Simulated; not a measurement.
# Sr on the La site in CaLa₂S₄: how the atoms around it move

Sr on the La site in CaLa₂S₄, a crystal with space group I4̄2d: charge state −1, in a supercell of 56 atoms. The atoms were relaxed with PBEsol.

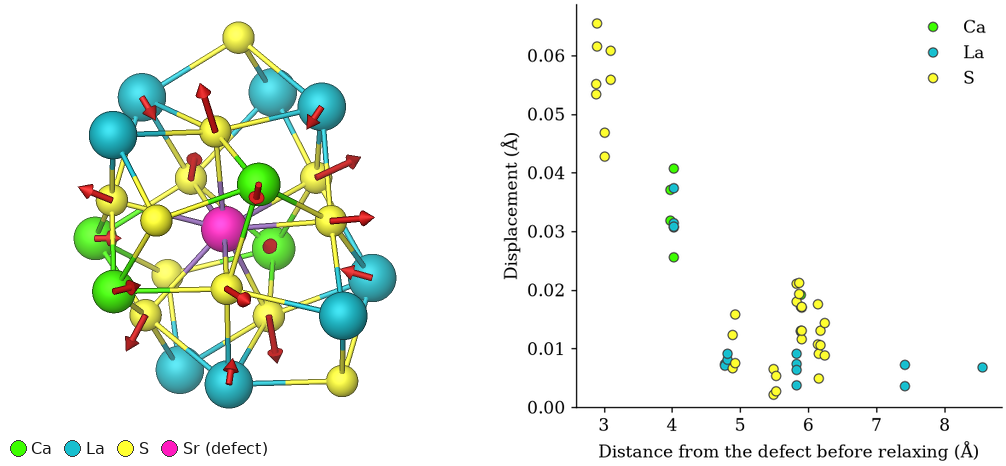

Left: the surroundings of the defect before relaxing, with arrows 23 times as long as the displacements. Right: how far each other atom moves.

The nearest neighbours of the Sr atom are eight S. Their distance from it grows from 2.97 to 3.02 Å on average. The largest displacement of another atom is 0.07 Å; beyond 6.0 Å, half the shortest distance between a defect and its periodic image, no atom moves by more than 0.02 Å.

The run (relaxation of atoms, PBEsol, SrCa8La15S32, 56 atoms, charge -1, k-mesh 1×1×1, cutoff 420 eV) took 1.8 min on 4 threads of Arm Neoverse V1, shared host.
